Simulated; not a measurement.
# NaCl: phonon dispersion

NaCl, cubic, space group Fm3̄m (No. 225), with a = 5.602 Å. The plot shows phonons computed with PBEsol from displaced atoms in supercells that cover a 6 × 6 × 6 mesh of wavevectors (a plane-wave cutoff of 420 eV and 6 × 6 × 6 k-points for the unit cell), at the computed lattice constants.

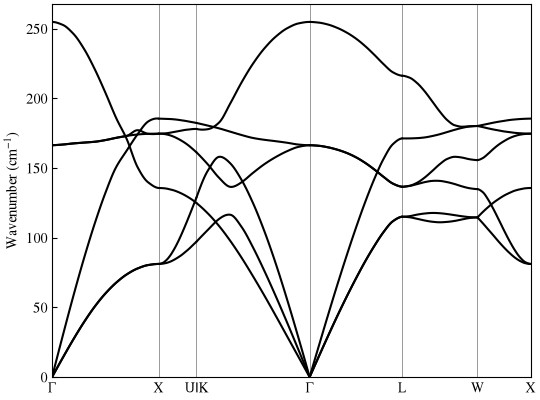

**Which of the acoustic branches coincide along a line from Γ?** Along Γ–X, for example, the two lowest branches coincide: they are the transverse acoustic pair, which reaches 81.2 cm⁻¹ at X.

**How many atoms does the primitive cell hold, judging by the number of branches?** Two: there are 6 branches, three for each atom.

**What is the highest frequency on the path, in cm⁻¹ and in meV?** 255 cm⁻¹, which is 31.6 meV.

**What do the slopes of the acoustic branches at Γ tell?** The slopes of the acoustic branches next to Γ give speeds of sound towards X of 2.3 km/s for the two transverse waves and 5.0 km/s for the longitudinal one.

Close to Γ the long-range electric field of the longitudinal optical vibrations matters: towards X the highest mode starts at 255 cm⁻¹, while without that field no zone-centre mode would lie above 166 cm⁻¹.

Cost of the run (finite-displacement phonons and thermal conductivity, PBEsol, NaCl, 2 atoms in the unit cell, k-mesh 6×6×6, cutoff 420 eV, q-mesh 6×6×6, third-order supercell 3×3×3, dense mesh 19×19×19): 31 min of wall time on 4 threads of Arm Neoverse V1, shared host.
